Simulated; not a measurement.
# Light absorbed by a sheet of GaSe

A sheet of GaSe, a = 3.826 Å in the plane. Its cell was built from a single layer of GaS, with all S replaced by Se. The run used LDA, for independent particles, on a mesh of 15 × 15 × 1 k-points, with Gaussian lines of 0.17 eV full width. The curve is for a free sheet in a vacuum, with light falling on it at a right angle.

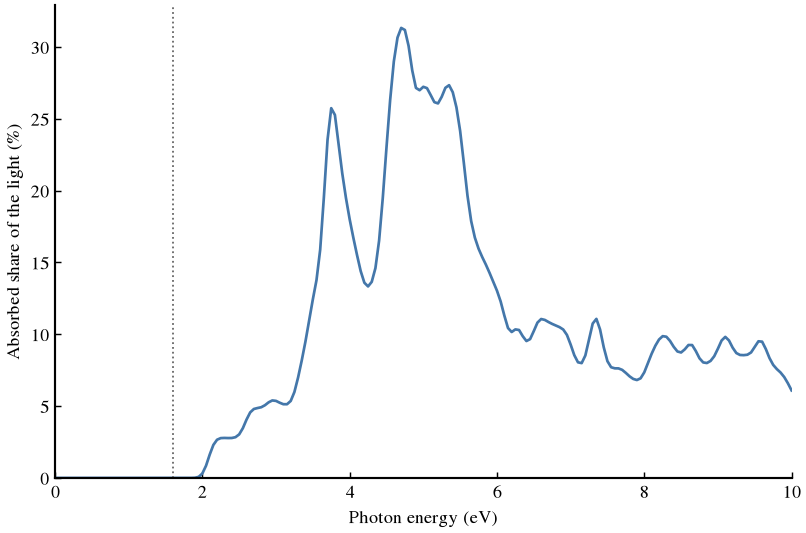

The dotted line marks the smallest vertical gap on the mesh, 1.61 eV. Absorption sets in only near 2.0 eV, since the transitions below are too weak for a field in the plane. In the range drawn absorption is strongest at 4.7 eV, where the sheet takes up 31.3 % of the light. The first maximum lies at 3.8 eV with 25.9 %. At 3 eV it absorbs 5.4 %.

The attraction between electron and hole, which binds excitons especially strongly in sheets, is left out. Local fields are left out too. LDA as a rule gives too small a gap, which the missing attraction, strong in sheets, offsets in part.

Values given without a source come from calculations.

Cost of the run (SCF and optical response, LDA, GaSe, 4 atoms, k-mesh 8×8×1, cutoff 420 eV, dense mesh 15×15×1): 27 s of wall time on 4 threads of AMD EPYC 9R14 (Zen 4), shared host.
